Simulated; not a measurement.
# Charge state 0 of Si_F in MgF2 (P4_2/mnm), part 2 of 2

Wanted: the geometry of Si_F at charge 0 in MgF2 (P4_2/mnm), and the states that it brings. We take a cell of 72 host atoms with 1 F taken out and 1 Si put in.

Plane-wave PAW DFT, PBEsol; relaxation and single points of a defect supercell.

So far: The structure; Relaxation, PBEsol.

**2. Relaxation, PBEsol (continued)**

Level of this step: plane-wave PAW DFT, PBEsol; relaxation of all atoms of a defect supercell; PAW set soft_1.

The steps of the relaxation (22 of 34):

| step | energy less that of the first step (eV) | largest force component (eV/Å) |
| --- | --- | --- |
| 1 | 0.0000 | 8.1994 |
| 3 | -5.4639 | 0.6399 |
| 4 | -5.7794 | 0.3320 |
| 6 | -5.8650 | 0.3566 |
| 7 | -5.8991 | 0.0652 |
| 9 | -5.9172 | 0.0859 |
| 10 | -5.9383 | 0.1486 |
| 12 | -6.0098 | 0.2114 |
| 14 | -6.0406 | 0.1045 |
| 15 | -6.0448 | 0.0895 |
| 17 | -6.0651 | 0.2071 |
| 18 | -6.0734 | 0.0914 |
| 20 | -6.0803 | 0.0334 |
| 21 | -6.0815 | 0.0221 |
| 23 | -6.1007 | 0.1786 |
| 25 | -6.1872 | 0.2652 |
| 26 | -6.2847 | 0.2591 |
| 28 | -6.3900 | 0.2735 |
| 29 | -6.4272 | 0.2010 |
| 31 | -6.3932 | 0.6757 |
| 32 | -6.4562 | 0.1439 |
| 34 | -6.4618 | 0.0179 |

Relaxation step 31 was tried and not accepted.

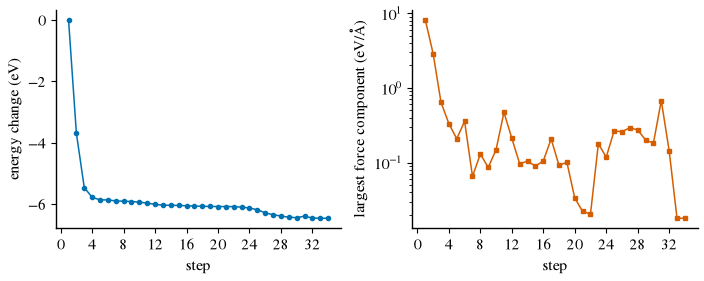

Energy and largest force along the relaxation.

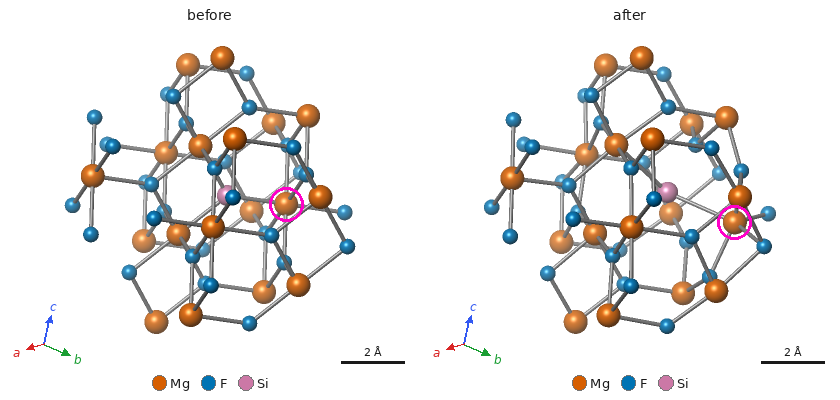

Before and after: the atoms that start within 5 Å of the centre. Mg25, which moves most, is ringed if it is among them.

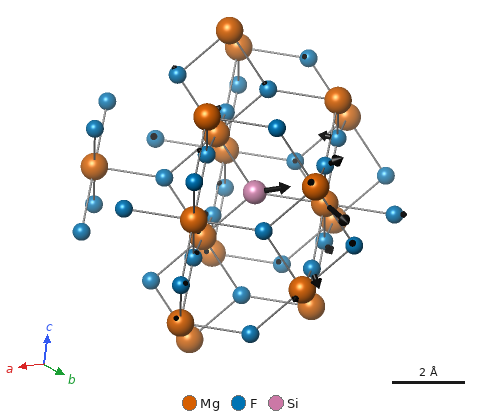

Displacements in the relaxation from the typed sites near the centre, scaled; the longest in the cell stands for 1.35 Å.

The atoms that moved most (Å, from the sites as typed, ahead of the random displacement):

| atom | dx | dy | dz | length |
| --- | --- | --- | --- | --- |
| Mg25 | 0.284 | 1.317 | -0.033 | 1.348 |
| Si28 | -0.697 | 0.331 | 0.168 | 0.790 |
| F33 | -0.101 | 0.450 | 0.330 | 0.567 |
| F27 | 0.011 | 0.324 | -0.319 | 0.455 |
| F35 | 0.229 | -0.311 | -0.010 | 0.386 |
| F29 | -0.216 | 0.006 | -0.274 | 0.349 |
| F16 | 0.174 | 0.135 | 0.075 | 0.233 |
| Mg44 | 0.159 | 0.062 | -0.103 | 0.199 |

The largest force component ends at 0.0179 eV/Å, within the tolerance of 0.02 eV/Å. The energy fell by 6.46 eV, counted from the randomly displaced start.

Neighbours of Si28 at the end:

| atom | distance (Å) |
| --- | --- |
| F35 | 1.949 |
| Mg25 | 2.440 |
| Mg68 | 2.589 |
| Mg62 | 2.687 |
| F29 | 2.703 |
| F33 | 2.971 |
| F34 | 3.075 |
| F27 | 3.077 |
| F12 | 3.108 |

Among the atoms that came to bonding distance: F35–Si28 1.95 Å (from 2.82).

**3. Single point on the relaxed structure**

Defect states can disperse in a cell of this size, so the energy is taken again at a 2×2×2 shifted mesh, on the relaxed structure. This run also reports how far each state near the gap is spread, and the spin density at the nuclei.

The sampling is now a 2×2×2 shifted mesh.

q0_M1.point/input.yaml

```yaml
crystal:
  checkpoint: "../q0_M1.relax.run"
  host: checkpoint
basis:
  ecutwfc: 420
  xc_grid: 2
hamiltonian:
  xc: pbesol
  pseudopotentials: { kind: paw, paw: { folder: soft_1 }, xc_functional: pbe }
kpoints:
  mp_grid: { grid: [2, 2, 2], shift: [0.5, 0.5, 0.5] }
magnetization:
  spin_polarized: true
  initial_magnetization: 1
  spin_locking: { lock_magnetization: hard }
scf:
  occupations: { method: fermi_dirac, width: 0.01 }
  max_iter: 100
output:
  forces: true
  eigenvalues: true
  charged_corrections:
    epsilon: [2.03, 2.03, 2.06]
    static_epsilon: [5.73, 5.73, 4.84]
    defect_position: [0.401731, 0.598269, 0.5]
  eigenstates: { localisation: true }
  populations: true
  efg: {}
checkpoint:
  read: "../q0_M1.relax.run"
  write: "../q0_M1.point.run"
  compress: false
  write_wavefunctions: false
  write_every: 100000
```

Started as:

```console
dft run input.yaml --threads 4 --pin off --max-ram 15073MiB --backend cpu --events-out ev --progress --plain --runs-dir out
```

Numbers of over 12 decimals in the logs are rounded to 6 here.

Log:

```text
[...]
crystal.checkpoint: the structure is that of <dir>, a `relax` run, at its step 34: its result, under pbesol at a charge of 0 e; 72 atoms read, 0 with a starting moment; crystal.structure_sha256 for this input is
[...]
Crystal: 72 atoms, lattice volume = 791.292 Å³
Basis set: ecut = 420 eV, 15483 PW (Γ), exchange–correlation on 128×128×128 points (8 copies of the dense FFT grid, shifted against one another)
Bands: 359, of which v1, the nominal top of the filled ones, is band 287 counted from 1 (286 counted from 0)
Symmetry: 1 space group operations
[...]
k-points: 4 of 8 (time reversal used)
[...]
Starting moments: Σ|m| = 1 μB on 72 of 72 sites; this step starts from the density that it was given
[...]
SCF iter   6: F=-84243.063707 eV  HF=-84243.063707 eV  |F-HF|=1.21e-9  |Δ(HF+E_count)|=  1.31e-10  Δρ=3.36e-7 (↑3.36e-7 ↓3.29e-7)  dr2=2.10e-9  dr2_m=6.31e-11  M=1.000 μB ∫|m|=1.069 μB  ethr=2.27e-12  ⟨swp⟩=3.1  Hψ=6866  notcnv=0
SCF 1 converged in 6 iterations: F = -84243.063707 eV  dr2 = 2.10e-9
[...]
SCF converged after 6 iterations
Stability checked in part: among states of this total moment the steps that led to this state did not find it unstable. No probe was made; neither looks for a lower state of another moment (fixed_total_moment; see scf.lower_state_search)
Magnetization: 1.0000 μB (287.0000 up, 286.0000 down)
Absolute magnetization: 1.0697 μB (∫|ρ↑−ρ↓|, with the PAW one-centre terms)
[...]
Per-site moments (μB) at R_I (Å): [(9.765150450314234e-5, 0.815471), (1.1863053772399778e-5, 0.807747), (0.000225129, 0.820654), [... 69 left out ...]
Free energy (F): -84243.063707 eV
[...]
Internal energy: -84243.063707 eV  (E = F + TS)
E sigma→0 (E₀):  -84243.063707 eV
Fermi energy:    8.189128 (↑ 8.310671, ↓ 8.029395) eV
[...]
--- Forces (eV/Å), atoms counted from 1 ---
  atom   1  Mg     0.00723748     0.00115374     0.00415796
  atom   2  Mg    -0.00215587     0.00261948     0.00475859
  [... 6 atoms left out ...]
  atom   9  F     -0.00448347    -0.00355459    -0.00765102
  [... 5 atoms left out ...]
  atom  15  F     -0.00386361    -0.00500888     0.00833258
  [... 9 atoms left out ...]
  atom  25  Mg     0.00828463    -0.01712683     0.00056163
  [... 2 atoms left out ...]
  atom  28  Si     0.01542492    -0.00454180    -0.00058446
  [... 6 atoms left out ...]
  atom  35  F      0.00132548    -0.00569263    -0.00629175
  [... 12 atoms left out ...]
  atom  48  F      0.00519920    -0.00247165     0.00194177
  [... 13 atoms left out ...]
  atom  62  Mg    -0.00360205     0.01159668     0.00199453
  [... 2 atoms left out ...]
  atom  65  F      0.01022125     0.00607727    -0.00601332
  [... 2 atoms left out ...]
  atom  68  Mg    -0.00859788     0.00304662     0.00683858
  [... 2 atoms left out ...]
  atom  71  F      0.00758782     0.00381528     0.00426487
  [... 1 atom left out ...]
  max |Σ_I F_I| component: 1.93e-5 eV/Å
--- PAW observables at the nuclei: V_zz in 10²¹ V/m², potentials from the cell's mean, atoms counted from 1 ---
  [... 16 lines on atoms farther from the defect left out ...]
  atom   9  F  V_zz =    -4.785863   η = 0.2681   by run symmetry: allowed
            electrostatic potential = -735.695057 V   contact ρ = 3115.003123 e/Å³   contact ρ_s (e/Å³): all electrons +0.148512, valence +0.165913
  [... 10 lines on atoms farther from the defect left out ...]
  atom  15  F  V_zz =    -4.483408   η = 0.4046   by run symmetry: allowed
[...]
atom  25  Mg V_zz =    +0.969128   η = 0.7853   by run symmetry: allowed
[...]
atom  28  Si V_zz =   -17.931627   η = 0.9563   by run symmetry: allowed
[...]
atom  35  F  V_zz =    -9.141997   η = 0.9705   by run symmetry: allowed
[...]
atom  48  F  V_zz =    -4.690145   η = 0.2183   by run symmetry: allowed
[...]
atom  62  Mg V_zz =    +0.655516   η = 0.7276   by run symmetry: allowed
[...]
atom  65  F  V_zz =    -4.896969   η = 0.3928   by run symmetry: allowed
[...]
atom  68  Mg V_zz =    -1.100444   η = 0.3205   by run symmetry: allowed
[...]
atom  71  F  V_zz =    -4.848371   η = 0.2014   by run symmetry: allowed
[...]
--- Band table (eV; the first three rows and the last of 8) ---
[...]
[... further k-points left out ...]
--- Löwdin populations: 72 sites ---
  site symbol       q [e]    m [muB]
     0     Mg      8.3455     0.0007
     1     Mg      8.3444     0.0001
  [... 6 atoms left out ...]
     8      F      7.7759     0.0046
  [... 5 atoms left out ...]
    14      F      7.7732     0.0018
  [... 9 atoms left out ...]
    24     Mg      8.4528    -0.0074
  [... 2 atoms left out ...]
    27     Si      4.7133     0.8365
  [... 6 atoms left out ...]
    34      F      7.5952     0.0121
  [... 12 atoms left out ...]
    47      F      7.7779     0.0008
  [... 13 atoms left out ...]
    61     Mg      8.3992     0.0061
  [... 2 atoms left out ...]
    64      F      7.7703    -0.0000
  [... 2 atoms left out ...]
    67     Mg      8.4162     0.0259
  [... 2 atoms left out ...]
    70      F      7.7744     0.0070
  [... 1 atom left out ...]
  spilling = 0.004432 (of n_electrons = 573.000000)
```

Run time: 2.9 min. Hardware: 4 threads of Intel Xeon Platinum 8259CL at 2.50GHz (Skylake/Cascade Lake), shared host; peak memory 5.4 GiB; 11 min of CPU time.

Under PBEsol at a 2×2×2 shifted mesh the largest force component on this structure is 0.02 eV/Å.

States next to the filling edge at the first k-point, on the run's own zero (eigenstates.tsv). The participation number counts the atoms that a state is spread over, of 72; bands count from 0.

| spin | band | energy (eV) | occupation | participation | largest share on | share |
| --- | --- | --- | --- | --- | --- | --- |
| down | 280 | 2.111 | 1.00 | 18.8 | F16 | 0.12 |
| down | 281 | 2.238 | 1.00 | 20.6 | F3 | 0.12 |
| down | 282 | 2.391 | 1.00 | 4.6 | F29 | 0.43 |
| down | 283 | 2.627 | 1.00 | 2.0 | F29 | 0.70 |
| down | 284 | 3.306 | 1.00 | 4.3 | Si28 | 0.42 |
| down | 285 | 7.307 | 1.00 | 3.9 | Si28 | 0.47 |
| down | 286 | 8.743 | 0.00 | 3.9 | Si28 | 0.49 |
| down | 287 | 9.322 | 0.00 | 5.4 | Si28 | 0.40 |
| down | 288 | 10.083 | 0.00 | 56.5 | Si28 | 0.07 |
| down | 289 | 11.133 | 0.00 | 53.3 | F10 | 0.05 |
| down | 290 | 11.286 | 0.00 | 53.8 | F66 | 0.04 |
| up | 281 | 2.209 | 1.00 | 21.2 | F3 | 0.09 |
| up | 282 | 2.293 | 1.00 | 13.1 | F29 | 0.18 |
| up | 283 | 2.580 | 1.00 | 2.0 | F29 | 0.70 |
| up | 284 | 2.981 | 1.00 | 4.8 | Si28 | 0.32 |
| up | 285 | 7.104 | 1.00 | 3.8 | Si28 | 0.48 |
| up | 286 | 7.619 | 1.00 | 3.2 | Si28 | 0.55 |
| up | 287 | 9.029 | 0.00 | 4.7 | Si28 | 0.43 |
| up | 288 | 10.021 | 0.00 | 65.2 | Si28 | 0.04 |
| up | 289 | 11.119 | 0.00 | 53.0 | F10 | 0.05 |
| up | 290 | 11.264 | 0.00 | 54.0 | F66 | 0.04 |
| up | 291 | 11.379 | 0.00 | 56.2 | F45 | 0.04 |

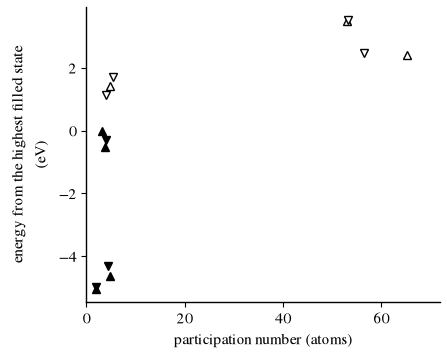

States next to the filling edge at the first k-point: energy against spread. Filled marks are occupied, open marks empty; triangles up and down are the spins.

Under PBEsol at the first k-point of a 2×2×2 shifted mesh, the highest filled state is spin up, spread over 3 of 72 atoms, and the lowest empty one, 1.12 eV above it, is spin down, spread over 4 of 72 atoms.

Valence electrons by atom (Löwdin), nearest atoms first, with the excess over far atoms of the same element, which can also hold differences between inequivalent host sites (the log counts sites from 0):

| atom | distance from the centre (Å) | electrons | excess |
| --- | --- | --- | --- |
| Si28 | 0.79 | 4.713 | - |
| Mg62 | 2.04 | 8.399 | 0.054 |
| Mg68 | 2.14 | 8.416 | 0.071 |
| F35 | 2.59 | 7.595 | -0.181 |
| F48 | 2.65 | 7.778 | 0.002 |
| F65 | 2.73 | 7.770 | -0.006 |
| F71 | 2.89 | 7.774 | -0.002 |
| Mg25 | 2.95 | 8.453 | 0.108 |

The largest moments in the atoms' spheres: Si28 0.15, F29 0.03, F34 0.01, F35 0.01, Mg68 0.01, F33 0.01 μB.

Isotropic hyperfine couplings from the contact spin densities (Fermi contact term with core polarisation, no dipolar part), the largest:

| atom | isotope | distance from the centre (Å) | contact spin density (e/Å³) | A (MHz) |
| --- | --- | --- | --- | --- |
| F29 | 19F | 3.15 | 0.616 | 384.3 |
| F34 | 19F | 3.13 | 0.390 | 243.3 |
| F71 | 19F | 2.89 | 0.259 | 161.2 |
| F33 | 19F | 3.39 | 0.226 | 140.9 |
| F22 | 19F | 3.04 | 0.200 | 124.5 |
| F9 | 19F | 2.99 | 0.149 | 92.6 |
| F12 | 19F | 3.43 | 0.103 | 64.2 |
| Si28 | 29Si | 0.79 | 0.296 | -39.0 |
| F66 | 19F | 3.33 | 0.0607 | 37.9 |
| Mg68 | 25Mg | 2.14 | 0.730 | -29.6 |

From the caveats of place-levels on the PBEsol run of this state at a 2×2×2 shifted mesh, each cut to its opening words:

- charge 0 (1 μB): its alignment with the host at atomic sites is doubtful: the mean over the far sites moves by -0.1183 eV from their farther parts to their nearer, more than [...]
- charge 0 (1 μB): its displacements don't fall off away from the defect: farther atoms stand 0.083 Å off the host's places

**4. Outcome**

```
charge                                                                 : 0
total moment                                                           : 1.00 μB, locked in the input
energy gained in the first finished relaxation of this state as set up : 6.46 eV, from the randomly displaced start
largest displacement from the ideal sites                              : 1.35 Å
neighbours of Si28                                                     : F 1.95, Mg 2.44, Mg 2.59, Mg 2.69, F 2.70, F 2.97 Å
move of Si28 off its site                                              : 0.79 Å
highest filled state at the first k-point                              : spin up, spread over 3 of 72 atoms
lowest empty state at the first k-point                                : 1.12 eV above it, spin down, spread over 4 of 72 atoms
largest contact hyperfine coupling                                     : 384 MHz (19F, F29)
```

**Reading.** At charge 0 the cell relaxes by 6.46 eV from its start (a figure that depends in part on that start) in its first finished relaxation; after the last one (PBEsol) atoms stand up to 1.35 Å from the ideal sites; at the first k-point the highest filled state is spread over 3 of 72 atoms and the lowest empty one lies 1.12 eV above it. place-levels (PBEsol) holds charge 0 at 1 μB (lowest) and 3 μB (0.35 eV over the lowest), and puts (+1/0) at 5.60 eV and (0/−1) at 6.10 eV above the valence top, with a gap of 6.89 eV. The energy fell by 6.462 eV from the randomly displaced start; against the sites as typed, Mg25 ends farthest off, by 1.35 Å. Si28 ends 0.79 Å from where it was put, so the defect's name tells the start alone. Keep in mind: PBEsol makes the gap too small and tends to spread out bound carriers.

[Logs are printed without paths, hosts, clocks, repeated set-up lines and the standing remarks that a program may print on its own settings, such as how far it seeks lower states.]

[Hosts, paths, dates, database ids (printed as entryN), source tags and the programs' standing remarks are cut or masked in the printed files.]

[A defect's name tells the site on which it was built; relaxed atoms can leave that site.]

[For some hosts the program warned that the k-mesh of the response run may be too coarse for force constants and the static dielectric constant; such warnings are not shown here.]
